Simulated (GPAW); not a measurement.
# GaN: second-harmonic generation and kin

Wanted: χ(2) of GaN below and across the gap.

Program: GPAW 26.7.0. Level of theory: DFT, PBE, plane-wave PAW (GPAW data sets), scalar-relativistic, independent-particle second-harmonic generation. Results are calculated unless marked as measured.

### Step 1. Set-up

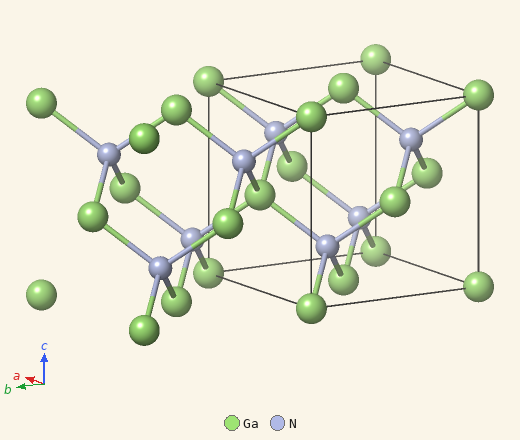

The starting structure, seen from a free direction (gallium green, nitrogen light blue). 1×2×1 cells are drawn. This picture shows the conventional cell, with its axes. Bonds to atoms that aren't drawn are left out. Some periodic images of atoms are drawn too.

### Step 2. Ground state

The self-consistent density comes first; it also tells whether there is a gap, which decides the occupations and the need for a Drude term.

This step: DFT, PBE, plane-wave PAW (GPAW data sets), scalar-relativistic, ground state (GPAW 26.7.0).

Contents of gs.py:

```python
from ase import Atoms
from ase.dft.bandgap import bandgap
from gpaw import GPAW, PW, FermiDirac

atoms = Atoms(['Ga', 'N'],
              cell=[[0.000000000000, 2.253500607500, 2.253500607500],
                    [2.253500607500, 0.000000000000, 2.253500607500],
                    [2.253500607500, 2.253500607500, 0.000000000000]],
              scaled_positions=[[0.000000000000, 0.000000000000, 0.000000000000],
                                [0.250000000000, 0.250000000000, 0.250000000000]],
              pbc=[True, True, True])
atoms.calc = GPAW(mode=PW(500), xc='PBE', kpts={'size': (9, 9, 9), 'gamma': True},
                  occupations=FermiDirac(0.05), maxiter=150, txt='gs.txt')
print('energy (eV)', atoms.get_potential_energy())
print('Fermi level (eV)', atoms.calc.get_fermi_level())
print('valence electrons', atoms.calc.get_number_of_electrons())
print('gap (eV)', bandgap(atoms.calc, output=None)[0])
print('direct gap (eV)', bandgap(atoms.calc, direct=True, output=None)[0])
atoms.calc.write('gs.gpw')
```

The run is started by

```sh
> OMP_NUM_THREADS=1 python gs.py
```

Numbers of over 12 decimals in the logs are rounded to 6 here.

What it wrote:

```text
__  _  _
 | _ |_)|_||  |
 |__||  | ||/\| - 26.7.0

Versions:
  Python: 3.12.14
  ASE:    3.29.0
  Numpy:  2.5.5
  Scipy:  1.18.1
  Libxc:  7.0.0

Input parameters:
  mode=PW(ecut=500.0),
  kpts=MonkhorstPack(size=(9, 9, 9), gamma=True),
  maxiter=150,
  occupations=Occupations(name='fermi-dirac', width=0.05, fixmagmom=False),
  xc=XC(name='PBE')

Diagonalizing LCAO Hamiltonian
Converting LCAO to pw mode

           N
[...]
|          1 |         6.454 |     2.000 |
|          2 |         6.454 |     2.000 |
[...]
|          6 |        16.806 |     0.000 |
|          7 |        16.806 |     0.000 |

Gap: 1.709 eV
Transition (v -> c):
  (s=0, k=0, n=3, [0.00, 0.00, 0.00]) -> (s=0, k=0, n=4, [0.00, 0.00, 0.00])
No difference between direct/indirect transitions

--- standard output ---
energy (eV) -11.491721
Fermi level (eV) 7.332939
valence electrons 8.0
gap (eV) 1.708825
direct gap (eV) 1.708825
[key lines of the parts left out:]
Converged in 8 steps
Free energy:     -11.491721
dipole moment: (-12.585783, -12.585783, -12.585783)  # |e|*Ang
```

Elapsed: 4.1 s, on 1 thread of Arm Neoverse V2, shared host; peak memory 0.12 GiB.

Read-outs, printed or worked out from the files:

- energy: -11.49 eV
- Fermi energy: 7.333 eV
- gap on the k-mesh: 1.709 eV
- direct gap on the mesh: 1.709 eV
- electrons: 8

There is a gap, 1.71 eV on this mesh (points off the mesh can give less).

### Step 3. Momentum matrix elements

Second-order sums need momentum matrix elements between all pairs of bands on a mesh that isn't folded by the point group.

This step: DFT, PBE, plane-wave PAW (GPAW data sets), scalar-relativistic, bands at fixed density, momentum matrix elements (GPAW 26.7.0).

Contents of nlo.py:

```python
from ase.dft.bandgap import bandgap
from gpaw import GPAW, FermiDirac
from gpaw.nlopt.matrixel import make_nlodata

calc = GPAW('gs.gpw').fixed_density(kpts={'size': (12, 12, 12), 'gamma': False}, nbands=22, convergence={'bands': 16},
                                    occupations=FermiDirac(0.001), symmetry={'point_group': False, 'time_reversal': True}, txt='nlo.txt')
print('gap (eV)', bandgap(calc, output=None)[0])
print('direct gap (eV)', bandgap(calc, direct=True, output=None)[0])
print('top band over the Fermi level (eV)', min(calc.get_eigenvalues(kpt=k)[15] for k in range(len(calc.get_ibz_k_points()))) - calc.get_fermi_level())
calc.write('nlo.gpw', mode='all')
make_nlodata('nlo.gpw', ni=0, nf=16).write('mml.npz')
```

The run is started by

```sh
> OMP_NUM_THREADS=1 python nlo.py
```

What it wrote:

```text
Diagonalizing LCAO Hamiltonian
Converting LCAO to pw mode
convergence criteria:
- Maximum integral of absolute [eigenst]ate change: 4e-08 eV^2 / valence electron
maximum number of iterations: 150

SCF iterations
|iter     |      energy | eigst |  dens |
|iter:   1||             | +2.94 |       |
|iter:   2||             | +1.03 |       |
|iter:   3||             | -1.64 |       |
|iter:   4||             | -3.54 |       |
|iter:   5||             | -5.75 |       |
|iter:   6||             | -7.19 |       |
|iter:   7||             | -8.16c|       |
SCF steps: 7
  __  _  _
[...]
Versions:
  Python: 3.12.14
  ASE:    3.29.0
  Numpy:  2.5.5
  Scipy:  1.18.1
  Libxc:  7.0.0

Input parameters:
  mode=PW(ecut=500.0),
  convergence={'bands': 16},
  gpts=array([18, 18, 18]),
  kpts=MonkhorstPack(size=(12, 12, 12), gamma=False),
  maxiter=150,
  nbands=22,
  occupations=Occupations(name='fermi-dirac', width=0.001, fixmagmom=False),
  parallel={},
  symmetry=Symmetry(point_group=False),
  xc=XC(name='PBE')

--- standard output ---
gap (eV) 1.967457
direct gap (eV) 1.967457
top band over the Fermi level (eV) 26.412159
At least 0.02 GB of memory is required on master.
Calculating momentum matrix elements for spin channel 0.
6.663895s |----------------------------------------| Time: 3.151s
```

The job ended after 2.3 min (1 thread; peak memory 0.48 GiB).

Read-outs, printed or worked out from the files:

* direct gap on the mesh: 1.967 eV

### Step 4. Second-harmonic generation

The second-order response, which needs sums over three bands.

This step: DFT, PBE, plane-wave PAW (GPAW data sets), scalar-relativistic, independent-particle second-harmonic generation (GPAW 26.7.0).

Contents of shg.py:

```python
import numpy as np
from gpaw.mpi import world
from gpaw.nlopt.basic import NLOData
from gpaw.nlopt.shg import get_shg

nlodata = NLOData.load('mml.npz', comm=world)
w = np.linspace(0.05, 6, 121)
for pol in ['xyz']:
    x = get_shg(nlodata, freqs=w, eta=0.05, pol=pol, eshift=0, gauge='lg', out_name=f'shg_{pol}.npy')
    np.savetxt(f'shg_{pol}.txt', np.c_[w, x[1].real * 1e12, x[1].imag * 1e12], fmt='%.5g', header='eV, Re and Im chi(2) in pm/V')
```

The run is started by

```sh
> OMP_NUM_THREADS=1 python shg.py
```

What it wrote:

```text

--- standard output ---
Calculating SHG spectrum (in 1 cores).
Calculation in the lg gauge for element xyz.
At least 60.75 MB of memory is required.
26.197037s |----------------------------------------| Time: 12.891s
```

Wall time 14 s (1 thread); peak memory 0.1 GiB.

Numbers from this step:

| Quantity | Value |
| --- | --- |
| largest chi(2) component at low energy | 23.09 pm/V |
| largest chi(2) at a resonance | 412.1 pm/V |

The |χ(2)(−2ω;ω,ω)|, xyz by pump photon energy:

| pump photon energy (eV) | \|χ(2)(−2ω;ω,ω)\|, xyz (pm/V) |
| --- | --- |
| 0.5 | 25.7 |
| 1.0 | 40.9 |
| 1.5 | 19.6 |
| 2.0 | 22.4 |
| 2.5 | 27.0 |
| 3.0 | 53.5 |
| 3.5 | 67.6 |
| 4.0 | 55.4 |
| 4.5 | 277 |
| 5.0 | 201 |
| 5.5 | 100 |
| 6.0 | 54.5 |

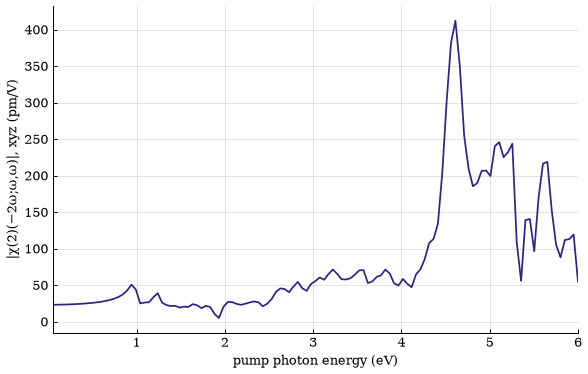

|χ(2)(−2ω;ω,ω)|, xyz against pump photon energy.

### Step 5. Results

```
largest chi(2) component at low energy (second-harmonic generation, xyz) : 23.1 pm/V
```

What this shows: The largest component at low energy is 23.1 pm/V; the highest resonance of the components run reaches 412 pm/V on the program's fine grid, a height that hangs on mesh and broadening. Heights and fine structure depend on the k-mesh and the broadening typed. These are independent-particle sums without local fields or excitons, and a gap that is too small makes χ(2) too large. Second-order sums converge slowly in k, and this mesh is coarse, so single components can be off by a large factor. Besides steps told in other documents, this task had 1 run with a known fault of program or setting; those not told in a step above aren't shown.

[Machine, clock and banner lines and Python warnings are left out of the logs.]

[Logs are printed without paths, hosts, clocks, repeated set-up lines and the standing remarks that a program may print on its own settings, such as how far it seeks lower states.]

[Hosts, paths, dates, database ids (printed as entryN), source tags and the programs' standing remarks are cut or masked in the printed files.]
